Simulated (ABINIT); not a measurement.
# SiC (F-43m): changed settings of a GW run in ABINIT

Aim: change inputs of a GW run on SiC (F-43m) and see what moves.

Program: ABINIT 10.8.3. Level of theory: PBE and many-body steps on it, plane waves. Results are calculated unless marked as measured.

## Step 1: The starting structure

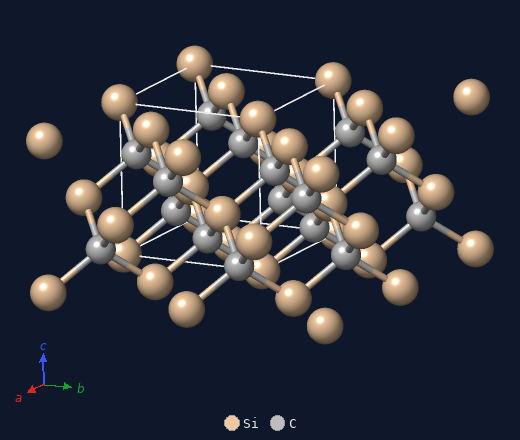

Start, viewed slightly off an axis; silicon light orange, carbon light grey. 2×2×1 cells are drawn. This picture shows the conventional cell, with its axes. Bonds to atoms that aren't drawn are left out. Some periodic images of atoms are drawn too.

As a file:

```cif
data_structure
_symmetry_space_group_name_H-M 'F-43m'
_symmetry_Int_Tables_number 216
_cell_length_a 4.3580
_cell_length_b 4.3580
_cell_length_c 4.3580
_cell_angle_alpha 90.000
_cell_angle_beta 90.000
_cell_angle_gamma 90.000
_cell_volume 82.77
loop_
_atom_site_label
_atom_site_type_symbol
_atom_site_symmetry_multiplicity
_atom_site_Wyckoff_symbol
_atom_site_fract_x
_atom_site_fract_y
_atom_site_fract_z
_atom_site_occupancy
Si1 Si 4 a 0.00000 0.00000 0.00000 1
C1 C 4 d 0.25000 0.25000 0.75000 1
```

The cell and positions come from the Crystallography Open Database and are kept as given unless a step says otherwise.

## Step 2: Screening, 6×6×6 mesh, 90 bands, screening to 228.6 eV

This step: ABINIT 10.8.3; RPA screening on PBE, plane waves, norm-conserving pseudopotentials.

The RPA dielectric matrix is built and inverted for each q.

The input, run.abi:

```
acell 3*1.0 Angstrom
rprim 
  -0.000000000000 2.179000000000 2.179000000000
  2.179000000000 -0.000000000000 2.179000000000
  2.179000000000 2.179000000000 -0.000000000000
ntypat 2
znucl 14 6
natom 2
typat 1 2
xred 
  0.000000000000 0.000000000000 0.000000000000
  0.250000000000 0.250000000000 0.250000000000
pp_dirpath "pseudos"
pseudos "Si.upf, C.upf"
ecut 37
ngkpt 6 6 6
nshiftk 1
shiftk 0 0 0
kptopt 1
chksymbreak 0
istwfk *1
occopt 1
irdwfk 1
optdriver 3
nband 90
ecuteps 8.4
inclvkb 2
awtr 1
symchi 1
indata_prefix "in"
outdata_prefix "out"
tmpdata_prefix "tmp"
```

Launch:

```sh
$ OMP_NUM_THREADS=1 mpirun -n 8 abinit run.abi > log
```

Log:

```text
.Version 10.8.3 of ABINIT. v10.8.2 released Aug 2026.

 Symmetries : space group F-4 3 m (#216); Bravais cF (face-center cubic)
[... echo of the input left out ...]
== DATASET  1 ==================================================================
-   mpi_nproc: 8, omp_nthreads: 1 (-1 if OMP is not activated)

--- !DatasetInfo
iteration_state: {dtset: 1, }
dimensions: {natom: 2, nkpt: 16, mband: 90, nsppol: 1, nspinor: 1, nspden: 1, mpw: 1524, }
cutoff_energies: {ecut:  37.0, pawecutdg:  -1.0, }
electrons: {nelect:   8.00000000E+00, charge:   0.00000000E+00, occopt:   1.00000000E+00, tsmear:   1.00000000E-02, }

 SCREENING: Calculation of the susceptibility and dielectric matrices

 Based on a program developped by R.W. Godby, V. Olevano, G. Onida, and L. Reining.
 Incorporated in ABINIT by V. Olevano, G.-M. Rignanese, and M. Torrent.
.Using double precision arithmetic ; gwpc =  8

[... cell and pseudopotentials left out ...]
--------------------------------------------------------------------------------

 ==== K-mesh for the wavefunctions ====
 Number of points in the irreducible wedge :    16
[... list of points left out ...]
 Together with 24 symmetry operations and time-reversal symmetry
 yields   216 points in the full Brillouin Zone.

 ==== Q-mesh for the screening function ====
 Number of points in the irreducible wedge :    16
[... list of points left out ...]
 Together with 24 symmetry operations and time-reversal symmetry
 yields   216 points in the full Brillouin Zone.

 setmesh: FFT mesh size selected  =    24x   24x   24
          total number of points  =        13824

 vcoul_init : cutoff-mode = AUXILIARY_FUNCTION
 q-points for optical limit:   1
     1)      0.000010    0.000020    0.000030

- screening: taking advantage of time-reversal symmetry
- Maximum band index for partially occupied states nbvw = 4
- Remaining bands to be divided among processors   nbcw = 86
- Number of bands treated by each node ~10

 Number of electrons calculated from density =    8.0000; Expected =    8.0000
 average of density, n =  0.057292
 r_s =    1.6092
 omega_plasma =   23.0888 [eV]

 calculating chi0 at frequencies [eV] :
  1    0.000000E+00    0.000000E+00
  2    0.000000E+00    2.308880E+01

--------------------------------------------------------------------------------
  q-point number  1        q = ( 0.000000, 0.000000, 0.000000) [r.l.u.]
--------------------------------------------------------------------------------
[... chi0 elements left out ...]
 For q-point:  0.000010 0.000020 0.000030
  dielectric constant =   7.0815
  dielectric constant without local fields =   7.7434

  Average fulfillment of the sum rule on Im[epsilon] for q-point    1 :     90.05  [%]
[... wings left out ...]
  q-point number  2        q = ( 0.166667, 0.000000, 0.000000) [r.l.u.]
--------------------------------------------------------------------------------
[... chi0 elements left out ...]
  Average fulfillment of the sum rule on Im[epsilon] for q-point    2 :     95.46  [%]

 [... 14 further q-points ...]
```

The job ended after 53 s (8 MPI ranks of Arm Neoverse N1, shared host; peak memory 1.1 GiB; 7 min of CPU time).

This step gave:

* ε∞ with local fields, on this mesh, along the program's q direction: 7.082
* the same without local fields: 7.743
* plasma frequency: 23.09 eV
* plane waves in the screening matrix: 169

Local fields lower ε∞ by 9 %.

## Step 3: Base

The self-energy is evaluated for the states that the input lists, and the levels follow from it, in one-shot runs by the linearised quasiparticle equation.

This step: G0W0 on PBE, plane waves, norm-conserving pseudopotentials.

run.abi: that of step 2 with these lines changed.

```diff
@@ -23,8 +23,17 @@
 irdwfk 1
-optdriver 3
+optdriver 4
 nband 90
+gwcalctyp 0
+ecutsigx 37
+symsigma 1
+nkptgw 2
+kptgw 
+  0.0000000000 0.0000000000 0.0000000000
+  0.5000000000 0.5000000000 0.0000000000
+bdgw 
+  2 8
+  3 6
 ecuteps 8.4
-inclvkb 2
-awtr 1
-symchi 1
+irdscr 1
+ppmodel 1
 indata_prefix "in"
```

Log:

```text
.Version 10.8.3 of ABINIT. v10.8.2 released Aug 2026.

 Symmetries : space group F-4 3 m (#216); Bravais cF (face-center cubic)
[... echo of the input left out ...]
== DATASET  1 ==================================================================
-   mpi_nproc: 8, omp_nthreads: 1 (-1 if OMP is not activated)

--- !DatasetInfo
iteration_state: {dtset: 1, }
dimensions: {natom: 2, nkpt: 16, mband: 90, nsppol: 1, nspinor: 1, nspden: 1, mpw: 1524, }
cutoff_energies: {ecut:  37.0, pawecutdg:  -1.0, }
electrons: {nelect:   8.00000000E+00, charge:   0.00000000E+00, occopt:   1.00000000E+00, tsmear:   1.00000000E-02, }

 SIGMA: Calculation of the GW corrections

 Based on a program developped by R.W. Godby, V. Olevano, G. Onida, and L. Reining.
 Incorporated in ABINIT by V. Olevano, G.-M. Rignanese, and M. Torrent.
.Using double precision arithmetic ; gwpc =  8

[... cell and pseudopotentials left out ...]
--------------------------------------------------------------------------------

 ==== K-mesh for the wavefunctions ====
 Number of points in the irreducible wedge :    16
[... list of points left out ...]
 Together with 24 symmetry operations and time-reversal symmetry
 yields   216 points in the full Brillouin Zone.

 ==== Q-mesh for screening function ====
 Number of points in the irreducible wedge :    16
[... list of points left out ...]
 Together with 24 symmetry operations and time-reversal symmetry
 yields   216 points in the full Brillouin Zone.

 vcoul_init : cutoff-mode = AUXILIARY_FUNCTION
 q-points for optical limit:   1
     1)      0.000010    0.000020    0.000030
 setmesh: FFT mesh size selected  =    32x   32x   32
          total number of points  =        32768

 Number of electrons calculated from density =    8.0000; Expected =    8.0000
 average of density, n =  0.057292
 r_s =    1.6092
 omega_plasma =   23.0888 [eV]

 === KS Band Gaps ===
  >>>> For spin  1
   Minimum direct gap =   4.5530 [eV], located at k-point      :   0.5000  0.5000  0.0000
   Fundamental gap    =   1.3613 [eV], Top of valence bands at :   0.0000  0.0000  0.0000
                                       Bottom of conduction at :   0.5000  0.5000  0.0000
 SIGMA fundamental parameters:
 PLASMON POLE MODEL  1
 number of plane-waves for SigmaX                 1459
 number of plane-waves for SigmaC and W            169
 number of plane-waves for wavefunctions          1459
 number of bands                                    90
 number of independent spin polarizations            1
 number of spinorial components                      1
 number of k-points in IBZ                          16
 number of q-points in IBZ                          16
 number of symmetry operations                      24
 number of k-points in BZ                          216
 number of q-points in BZ                          216
 number of frequencies for dSigma/dE                 9
 frequency step for dSigma/dE [eV]                0.25
 number of omega for Sigma on real axis              0
 max omega for Sigma on real axis  [eV]           0.00
 zcut for avoiding poles [eV]                     0.10

 EPSILON^-1 parameters (SCR file):
 dimension of the eps^-1 matrix on file            169
 dimension of the eps^-1 matrix used               169
 number of plane-waves for wavefunctions          1459
 number of bands                                    90
 number of q-points in IBZ                          16
 number of frequencies                               2
 number of real frequencies                          1
 number of imag frequencies                          1

 matrix elements of self-energy operator (all in [eV])

 Perturbative Calculation

--- !SelfEnergy_ee
iteration_state: {dtset: 1, }
kpoint     : [   0.000,    0.000,    0.000, ]
spin       : 1
KS_gap     :    6.223
QP_gap     :    7.129
Delta_QP_KS:    0.906
data: !SigmaeeData |
     Band     E0 <VxcDFT>   SigX SigC(E0)      Z dSigC/dE  Sig(E)    E-E0       E
        2   6.835 -14.930 -17.579   1.945   0.792  -0.262 -15.488  -0.558   6.277
        3   6.835 -14.930 -17.579   1.945   0.792  -0.262 -15.488  -0.558   6.277
        4   6.835 -14.930 -17.579   1.945   0.792  -0.262 -15.488  -0.558   6.277
        5  13.058 -13.213  -7.543  -5.229   0.790  -0.266 -12.865   0.348  13.406
        6  14.146 -11.327  -5.827  -5.099   0.806  -0.241 -11.003   0.323  14.470
        7  14.146 -11.327  -5.827  -5.099   0.806  -0.241 -11.003   0.323  14.470
        8  14.146 -11.327  -5.827  -5.099   0.806  -0.241 -11.003   0.323  14.470

--- !SelfEnergy_ee
iteration_state: {dtset: 1, }
kpoint     : [   0.500,    0.500,    0.000, ]
spin       : 1
KS_gap     :    4.553
QP_gap     :    5.581
Delta_QP_KS:    1.028
data: !SigmaeeData |
     Band     E0 <VxcDFT>   SigX SigC(E0)      Z dSigC/dE  Sig(E)    E-E0       E
        3   3.643 -13.567 -17.441   2.761   0.783  -0.277 -14.438  -0.871   2.772
        4   3.643 -13.567 -17.441   2.761   0.783  -0.277 -14.438  -0.871   2.772
        5   8.196 -10.505  -6.372  -3.942   0.820  -0.219 -10.348   0.157   8.354
        6  11.168 -10.770  -5.961  -4.408   0.822  -0.216 -10.440   0.329  11.498

== END DATASET(S) ==============================================================
================================================================================

 -outvars: echo values of variables after computation  --------
           etotal      0.0000000000E+00
            nband          90
             nkpt          16
          spgroup         216
 [... the other variables as echoed above ...]

 Calculation completed.
```

Elapsed: 11 s, on 8 MPI ranks; peak memory 1.1 GiB.

This step gave:

| Item | Value |
| --- | --- |
| G0W0 gap on the points computed | 2.077 eV |
| starting gap on the mesh | 1.361 eV |
| k of the valence top | 0, 0, 0 |
| k of the conduction bottom | 0.5, 0.5, 0 |
| Z at the valence top | 0.792 |
| Z at the conduction bottom | 0.82 |
| least direct G0W0 gap on the computed points | 5.582 eV |

The gap on the mesh goes from 1.36 eV to 2.08 eV, a correction of +0.72 eV.

## Step 4: Coulomb singularity

run.abi: that of step 3 with these lines changed.

```diff
@@ -38,2 +38,3 @@
 ppmodel 1
+gw_icutcoul 0
 indata_prefix "in"
```

Log:

```text
.Version 10.8.3 of ABINIT. v10.8.2 released Aug 2026.

 Symmetries : space group F-4 3 m (#216); Bravais cF (face-center cubic)
[... echo of the input left out ...]
== DATASET  1 ==================================================================
-   mpi_nproc: 8, omp_nthreads: 1 (-1 if OMP is not activated)

--- !DatasetInfo
iteration_state: {dtset: 1, }
dimensions: {natom: 2, nkpt: 16, mband: 90, nsppol: 1, nspinor: 1, nspden: 1, mpw: 1524, }
cutoff_energies: {ecut:  37.0, pawecutdg:  -1.0, }
electrons: {nelect:   8.00000000E+00, charge:   0.00000000E+00, occopt:   1.00000000E+00, tsmear:   1.00000000E-02, }

 SIGMA: Calculation of the GW corrections

 Based on a program developped by R.W. Godby, V. Olevano, G. Onida, and L. Reining.
 Incorporated in ABINIT by V. Olevano, G.-M. Rignanese, and M. Torrent.
.Using double precision arithmetic ; gwpc =  8

[... cell and pseudopotentials left out ...]
--------------------------------------------------------------------------------

 ==== K-mesh for the wavefunctions ====
 Number of points in the irreducible wedge :    16
[... list of points left out ...]
 Together with 24 symmetry operations and time-reversal symmetry
 yields   216 points in the full Brillouin Zone.

 ==== Q-mesh for screening function ====
 Number of points in the irreducible wedge :    16
[... list of points left out ...]
 Together with 24 symmetry operations and time-reversal symmetry
 yields   216 points in the full Brillouin Zone.

 === Spherical cutoff ===

  Cutoff radius .........    19.3102 [Bohr]
  Volume of the sphere ..   30161.44 [Bohr^3]
 q-points for optical limit:   1
     1)      0.000010    0.000020    0.000030
 setmesh: FFT mesh size selected  =    32x   32x   32
          total number of points  =        32768

[...]
number of omega for Sigma on real axis              0
 max omega for Sigma on real axis  [eV]           0.00
 zcut for avoiding poles [eV]                     0.10

 EPSILON^-1 parameters (SCR file):
 dimension of the eps^-1 matrix on file            169
 dimension of the eps^-1 matrix used               169
 number of plane-waves for wavefunctions          1459
 number of bands                                    90
 number of q-points in IBZ                          16
 number of frequencies                               2
 number of real frequencies                          1
 number of imag frequencies                          1

 matrix elements of self-energy operator (all in [eV])

 Perturbative Calculation

--- !SelfEnergy_ee
iteration_state: {dtset: 1, }
kpoint     : [   0.000,    0.000,    0.000, ]
spin       : 1
KS_gap     :    6.223
QP_gap     :    7.113
Delta_QP_KS:    0.890
data: !SigmaeeData |
     Band     E0 <VxcDFT>   SigX SigC(E0)      Z dSigC/dE  Sig(E)    E-E0       E
        2   6.835 -14.930 -17.581   2.000   0.797  -0.255 -15.449  -0.519   6.316
        3   6.835 -14.930 -17.581   2.000   0.797  -0.255 -15.449  -0.519   6.316
        4   6.835 -14.930 -17.581   2.000   0.797  -0.255 -15.449  -0.519   6.316
[...]
--- !SelfEnergy_ee
iteration_state: {dtset: 1, }
kpoint     : [   0.500,    0.500,    0.000, ]
spin       : 1
KS_gap     :    4.553
QP_gap     :    5.522
Delta_QP_KS:    0.969
data: !SigmaeeData |
     Band     E0 <VxcDFT>   SigX SigC(E0)      Z dSigC/dE  Sig(E)    E-E0       E
[...]
5   8.196 -10.505  -6.411  -3.970   0.821  -0.218 -10.404   0.102   8.298
        6  11.168 -10.770  -5.981  -4.441   0.823  -0.216 -10.484   0.286  11.455

== END DATASET(S) ==============================================================
================================================================================

 -outvars: echo values of variables after computation  --------
           etotal      0.0000000000E+00
            nband          90
             nkpt          16
          spgroup         216
 [... the other variables as echoed above ...]

 Calculation completed.
```

Wall time 10 s (8 MPI ranks); peak memory 1.1 GiB.

Numbers from this step:

* G0W0 gap on the points computed: 1.982 eV
* starting gap on the mesh: 1.361 eV
* k of the valence top: 0, 0, 0
* k of the conduction bottom: 0.5, 0.5, 0
* Z at the valence top: 0.797
* Z at the conduction bottom: 0.821
* least direct G0W0 gap on the computed points: 5.522 eV

Against G0W0 in ABINIT (6×6×6 mesh, 90 bands, screening to 228.6 eV, Godby-Needs plasmon pole), the gap moves by −0.095 eV.

## Step 5: Side by side

Times are wall times on 8 MPI ranks of Arm Neoverse N1, shared host, good to a factor of about two. A run's time includes the screening step that it read.

| run | mesh | bands | screening cutoff (eV) | DFT gap (eV) | gap on the mesh (eV) | direct (eV) | ε∞ used | time |
| --- | --- | --- | --- | --- | --- | --- | --- | --- |
| base | 6×6×6 | 90 | 228.6 | 1.361 | 2.077 | 5.582 | 7.08 | 64 s |
| Coulomb singularity | 6×6×6 | 90 | 228.6 | 1.361 | 1.982 | 5.522 | 7.08 | 63 s |

## Step 6: Outcome

| Quantity | Value |
| --- | --- |
| base | 2.077 eV |
| Coulomb singularity | 1.982 eV |
| known limits | not at the basis limit |

What this shows: Coulomb singularity: −0.095 eV against base (keys changed: gw_icutcoul). Bands and cutoff are finite, so the gap is not at the basis limit. The miss can reach some tenths of an eV and take either sign; the mesh is an error of its own. In the G0W0 runs levels were corrected at 2 k points alone, so a gap called «on the mesh» is the least over those, and an edge elsewhere would be missed.

[Paths, hosts, dates, memory and timing lines, banners, echoed tables and standing remarks are left out of the program output.]

[Logs are printed without paths, hosts, clocks, repeated set-up lines and the standing remarks that a program may print on its own settings, such as how far it seeks lower states.]

[Runs of the session that timed out or met a known fault of the program may be left out.]

[Hosts, paths, dates, database ids (printed as entryN), source tags and the programs' standing remarks are cut or masked in the printed files.]

[G0W0 gaps are taken among the corrected bands and points alone; a level outside them can change the order at an edge.]

[Where the unnamed code stands beside ABINIT at settings called matched, ABINIT's density can come from a denser mesh and the files from another edition; pairs whose starting gaps differed by over 0.03 eV were left out, so agreement reads better than it is.]
